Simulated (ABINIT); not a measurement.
# Beyond one shot: TlBr (Fm-3m), part 4 of 4

Aim: iterate the self-energy on TlBr (Fm-3m) and follow the gap from cycle to cycle.

ABINIT 10.8.3; LDA and many-body steps on it, plane waves. Known limits of the many-body steps: not at the basis limit; no spin-orbit coupling.

So far. Step 20 (QSGW, cycle 6): Against the cycle before, the gap moves by −0.070 eV.

## Step 23: QSGW, cycle 7

This step: QSGW on LDA, plane waves, norm-conserving pseudopotentials.

run.abi

```
acell 3*1.0 Angstrom
rprim 
  -0.000000000000 3.342041763500 3.342041763500
  3.342041763500 -0.000000000000 3.342041763500
  3.342041763500 3.342041763500 -0.000000000000
ntypat 2
znucl 81 35
natom 2
typat 1 2
xred 
  0.000000000000 0.000000000000 0.000000000000
  0.500000000000 0.500000000000 0.500000000000
pp_dirpath "pseudos"
pseudos "Tl.upf, Br.upf"
ecut 34
ngkpt 4 4 4
nshiftk 1
shiftk 0 0 0
kptopt 1
chksymbreak 0
istwfk *1
occopt 1
irdwfk 1
optdriver 4
nband 75
gwcalctyp 28
ecutsigx 34
symsigma 0
nkptgw 8
kptgw 
  0.0000000000 0.0000000000 0.0000000000
  0.2500000000 0.0000000000 0.0000000000
  0.5000000000 0.0000000000 0.0000000000
  0.2500000000 0.2500000000 0.0000000000
  0.5000000000 0.2500000000 0.0000000000
  -0.2500000000 0.2500000000 0.0000000000
  0.5000000000 0.5000000000 0.0000000000
  -0.2500000000 0.5000000000 0.2500000000
bdgw 
  16 32
  16 32
  16 32
  16 32
  16 32
  16 32
  16 32
  16 32
ecuteps 4
irdscr 1
ppmodel 1
irdqps 1
rhoqpmix 0.3
indata_prefix "in"
outdata_prefix "out"
tmpdata_prefix "tmp"
```

Command:

```sh
> OMP_NUM_THREADS=1 mpirun -n 4 abinit run.abi > log
```

Numbers of over 12 decimals in the logs are rounded to 6 here.

Output:

```text
.Version 10.8.3 of ABINIT. v10.8.2 released Aug 2026.

 Symmetries : space group Fm -3 m (#225); Bravais cF (face-center cubic)
[... echo of the input left out ...]
== DATASET  1 ==================================================================
-   mpi_nproc: 4, omp_nthreads: 1 (-1 if OMP is not activated)

--- !DatasetInfo
iteration_state: {dtset: 1, }
dimensions: {natom: 2, nkpt: 8, mband: 75, nsppol: 1, nspinor: 1, nspden: 1, mpw: 4802, }
cutoff_energies: {ecut:  34.0, pawecutdg:  -1.0, }
[...]
.  kptgw no:  3; Maximum DeltaE = (  -0.017   0.003) for band index: 12
[...]
.  kptgw no:  7; Maximum DeltaE = (  -0.018  -0.001) for band index: 13
.  kptgw no:  8; Maximum DeltaE = (   0.013  -0.000) for band index: 16

== END DATASET(S) ==============================================================
================================================================================

 -outvars: echo values of variables after computation  --------
           etotal      0.0000000000E+00
            nband          75
             nkpt           8
          spgroup         225
 [... the other variables as echoed above ...]

 Calculation completed.
```

The job ended after 8.3 min (4 MPI ranks of Intel Xeon Platinum 8259CL at 2.50GHz (Skylake/Cascade Lake), shared host; peak memory 2 GiB).

This step gave:

* quasiparticle gap on the mesh: 4.309 eV
* gap of the density functional on the mesh: 1.958 eV
* k of the valence top: 0.5, 0, 0
* k of the conduction bottom: 0.5, 0, 0
* least direct quasiparticle gap on the computed points: 4.309 eV

Against the cycle before, the gap moves by −0.030 eV.

## Step 24: Screening, 4×4×4 mesh, 75 bands, screening to 108.8 eV

This step: RPA screening on LDA, plane waves, norm-conserving pseudopotentials.

run.abi

```
acell 3*1.0 Angstrom
rprim 
  -0.000000000000 3.342041763500 3.342041763500
  3.342041763500 -0.000000000000 3.342041763500
  3.342041763500 3.342041763500 -0.000000000000
ntypat 2
znucl 81 35
natom 2
typat 1 2
xred 
  0.000000000000 0.000000000000 0.000000000000
  0.500000000000 0.500000000000 0.500000000000
pp_dirpath "pseudos"
pseudos "Tl.upf, Br.upf"
ecut 34
ngkpt 4 4 4
nshiftk 1
shiftk 0 0 0
kptopt 1
chksymbreak 0
istwfk *1
occopt 1
irdwfk 1
optdriver 3
nband 75
ecuteps 4
inclvkb 2
awtr 1
symchi 1
gwcalctyp 28
mbpt_sciss 2.727 eV
nqptdm 1
qptdm 
  0 0 0
indata_prefix "in"
outdata_prefix "out"
tmpdata_prefix "tmp"
```

Output:

```text
.Version 10.8.3 of ABINIT. v10.8.2 released Aug 2026.

 Symmetries : space group Fm -3 m (#225); Bravais cF (face-center cubic)
[... echo of the input left out ...]
== DATASET  1 ==================================================================
-   mpi_nproc: 4, omp_nthreads: 1 (-1 if OMP is not activated)

--- !DatasetInfo
iteration_state: {dtset: 1, }
dimensions: {natom: 2, nkpt: 8, mband: 75, nsppol: 1, nspinor: 1, nspden: 1, mpw: 4802, }
cutoff_energies: {ecut:  34.0, pawecutdg:  -1.0, }
[...]
[... chi0 elements left out ...]
 For q-point:  0.000010 0.000020 0.000030
  dielectric constant =   3.7311
  dielectric constant without local fields =   4.3207

  Average fulfillment of the sum rule on Im[epsilon] for q-point    1 :     49.43  [%]
[... wings left out ...]
== END DATASET(S) ==============================================================
================================================================================

 -outvars: echo values of variables after computation  --------
           etotal      0.0000000000E+00
            nband          75
             nkpt           8
          spgroup         225
 [... the other variables as echoed above ...]

 Calculation completed.
```

Elapsed: 14 s, on 4 MPI ranks; peak memory 0.91 GiB; 56 s of CPU time.

This step gave:

| Quantity | Value |
| --- | --- |
| ε∞ with local fields, on this mesh, along the program's q direction | 3.731 |
| the same without local fields | 4.321 |
| plasma frequency | 26.49 eV |
| plane waves in the screening matrix | 181 |

This screening uses the functional's bands under a rigid shift, the mean opening of the cycle before.

## Step 25: Screening, 4×4×4 mesh, 75 bands, screening to 108.8 eV

This step: RPA screening on LDA from quasiparticle energies and orbitals, plane waves, norm-conserving pseudopotentials.

Edit run.abi of step 24 so:

```diff
@@ -29,7 +29,13 @@
 symchi 1
+irdqps 1
 gwcalctyp 28
-mbpt_sciss 2.727 eV
-nqptdm 1
+nqptdm 7
 qptdm 
-  0 0 0
+  0.2500000000 0.0000000000 0.0000000000
+  0.5000000000 0.0000000000 0.0000000000
+  0.2500000000 0.2500000000 0.0000000000
+  0.5000000000 0.2500000000 0.0000000000
+  -0.2500000000 0.2500000000 0.0000000000
+  0.5000000000 0.5000000000 0.0000000000
+  -0.2500000000 0.5000000000 0.2500000000
 indata_prefix "in"
```

mrgscr.stdin

```
2
merged
q0_SCR
out_SCR
1
```

Command:

```sh
> OMP_NUM_THREADS=1 mpirun -n 4 abinit run.abi > log; mrgscr < mrgscr.stdin
```

Output:

```text
.Version 10.8.3 of ABINIT. v10.8.2 released Aug 2026.

 Symmetries : space group Fm -3 m (#225); Bravais cF (face-center cubic)
[... echo of the input left out ...]
== DATASET  1 ==================================================================
-   mpi_nproc: 4, omp_nthreads: 1 (-1 if OMP is not activated)

--- !DatasetInfo
iteration_state: {dtset: 1, }
dimensions: {natom: 2, nkpt: 8, mband: 75, nsppol: 1, nspinor: 1, nspden: 1, mpw: 4802, }
cutoff_energies: {ecut:  34.0, pawecutdg:  -1.0, }
[...]
q-point number  1        q = ( 0.250000, 0.000000, 0.000000) [r.l.u.]
--------------------------------------------------------------------------------
[... chi0 elements left out ...]
  Average fulfillment of the sum rule on Im[epsilon] for q-point    2 :     65.05  [%]

--------------------------------------------------------------------------------
  q-point number  2        q = ( 0.500000, 0.000000, 0.000000) [r.l.u.]
--------------------------------------------------------------------------------
[... chi0 elements left out ...]
  Average fulfillment of the sum rule on Im[epsilon] for q-point    3 :     57.68  [%]

 [... 5 further q-points ...]
```

Wall time 61 s (4 MPI ranks); peak memory 0.98 GiB; 4 min of CPU time.

This step gave:

```yaml
plasma_frequency: 26.49 eV
plane_waves_in_the_screening_matrix: 181
```

This screening reads the quasiparticle levels of the cycle before.

## Step 26: QSGW, cycle 8

This step: QSGW on LDA, plane waves, norm-conserving pseudopotentials.

Edit run.abi of step 25 so:

```diff
@@ -23,12 +23,10 @@
 irdwfk 1
-optdriver 3
+optdriver 4
 nband 75
-ecuteps 4
-inclvkb 2
-awtr 1
-symchi 1
-irdqps 1
 gwcalctyp 28
-nqptdm 7
-qptdm 
+ecutsigx 34
+symsigma 0
+nkptgw 8
+kptgw 
+  0.0000000000 0.0000000000 0.0000000000
   0.2500000000 0.0000000000 0.0000000000
@@ -40,2 +38,16 @@
   -0.2500000000 0.5000000000 0.2500000000
+bdgw 
+  16 32
+  16 32
+  16 32
+  16 32
+  16 32
+  16 32
+  16 32
+  16 32
+ecuteps 4
+irdscr 1
+ppmodel 1
+irdqps 1
+rhoqpmix 0.3
 indata_prefix "in"
```

Command:

```sh
> OMP_NUM_THREADS=1 mpirun -n 4 abinit run.abi > log
```

Output:

```text
.Version 10.8.3 of ABINIT. v10.8.2 released Aug 2026.

 Symmetries : space group Fm -3 m (#225); Bravais cF (face-center cubic)
[... echo of the input left out ...]
== DATASET  1 ==================================================================
-   mpi_nproc: 4, omp_nthreads: 1 (-1 if OMP is not activated)

--- !DatasetInfo
iteration_state: {dtset: 1, }
dimensions: {natom: 2, nkpt: 8, mband: 75, nsppol: 1, nspinor: 1, nspden: 1, mpw: 4802, }
cutoff_energies: {ecut:  34.0, pawecutdg:  -1.0, }
[...]
.  kptgw no:  3; Maximum DeltaE = (   0.004   0.002) for band index: 16
[...]
.  kptgw no:  7; Maximum DeltaE = (  -0.005  -0.001) for band index: 13
.  kptgw no:  8; Maximum DeltaE = (   0.006   0.001) for band index: 16

== END DATASET(S) ==============================================================
================================================================================

 -outvars: echo values of variables after computation  --------
           etotal      0.0000000000E+00
            nband          75
             nkpt           8
          spgroup         225
 [... the other variables as echoed above ...]

 Calculation completed.
```

The job ended after 8.5 min (4 MPI ranks; peak memory 2 GiB; 34 min of CPU time).

This step gave:

- quasiparticle gap on the mesh: 4.304 eV
- gap of the density functional on the mesh: 1.958 eV
- k of the valence top: 0.5, 0, 0
- k of the conduction bottom: 0.5, 0, 0
- least direct quasiparticle gap on the computed points: 4.304 eV

Against the cycle before, the gap moves by −0.005 eV.

## Step 27: Side by side

Times are wall times on 4 MPI ranks of Intel Xeon Platinum 8259CL at 2.50GHz (Skylake/Cascade Lake), shared host. The host was busy with other work, so they are no guide to cost. A run's time includes the screening step that it read.

```tsv
run	mesh	bands	screening cutoff (eV)	DFT gap (eV)	gap on the mesh (eV)	direct (eV)	ε∞ used	time
G0W0	4×4×4	75	108.8	1.958	3.660	3.660	5.17	85 s
QSGW, cycle 1	4×4×4	75	108.8	1.958	3.974	3.974	5.17	9.5 min
QSGW, cycle 2	4×4×4	75	108.8	1.958	4.553	4.553	3.83	9.4 min
QSGW, cycle 3	4×4×4	75	108.8	1.958	4.628	4.628	3.64	9.2 min
QSGW, cycle 4	4×4×4	75	108.8	1.958	4.522	4.522	3.63	9.4 min
QSGW, cycle 5	4×4×4	75	108.8	1.958	4.409	4.409	3.66	9.9 min
QSGW, cycle 6	4×4×4	75	108.8	1.958	4.339	4.339	3.70	9.5 min
QSGW, cycle 7	4×4×4	75	108.8	1.958	4.309	4.309	3.72	9.6 min
QSGW, cycle 8	4×4×4	75	108.8	1.958	4.304	4.304	3.73	9.7 min
```

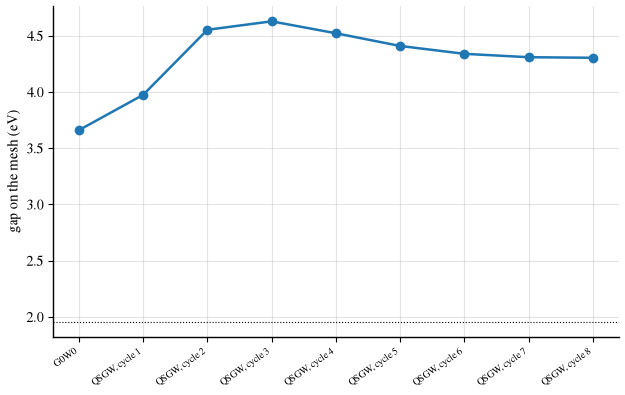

The gap through the cycles; the dotted line is the starting gap.

## Step 28: Summary of results

```json
{
  "G0W0": "3.660 eV",
  "QSGW, cycle 1": "3.974 eV",
  "QSGW, cycle 2": "4.553 eV",
  "QSGW, cycle 3": "4.628 eV",
  "QSGW, cycle 4": "4.522 eV",
  "QSGW, cycle 5": "4.409 eV",
  "QSGW, cycle 6": "4.339 eV",
  "QSGW, cycle 7": "4.309 eV",
  "QSGW, cycle 8": "4.304 eV",
  "known limits": "not at the basis limit; no spin-orbit coupling"
}
```

Only the bands that the input lists are updated; the others, empty or deep, keep the functional's energies or take a rigid shift. QSGW ends at 4.30 eV, +0.64 eV from G0W0, after 8 cycles that took 75 min beside the first screening; the last moved the gap by 0.005 eV. Bands and cutoff are finite, so the gap is not at the basis limit. The miss can reach some tenths of an eV and take either sign; the mesh is an error of its own. Where an edge is built on 6p states of lead, bismuth or thallium, scalar-relativistic gaps usually stand too wide, by a few tenths to over one eV. In the updated screening the q = 0 part is built from Kohn-Sham bands under a rigid shift, the other q from the quasiparticle levels. The many-body steps are scalar-relativistic: spin-orbit coupling is not in them.

[Paths, hosts, dates, memory and timing lines, banners, echoed tables and standing remarks are left out of the program output.]

[Logs are printed without paths, hosts, clocks, repeated set-up lines and the standing remarks that a program may print on its own settings, such as how far it seeks lower states.]

[Runs of the session that timed out or met a known fault of the program may be left out.]

[Hosts, paths, dates, database ids (printed as entryN), source tags and the programs' standing remarks are cut or masked in the printed files.]

[G0W0 gaps are taken among the corrected bands and points alone; a level outside them can change the order at an edge.]

[Where the unnamed code stands beside ABINIT at settings called matched, ABINIT's density can come from a denser mesh and the files from another edition; pairs whose starting gaps differed by over 0.03 eV were left out, so agreement reads better than it is.]
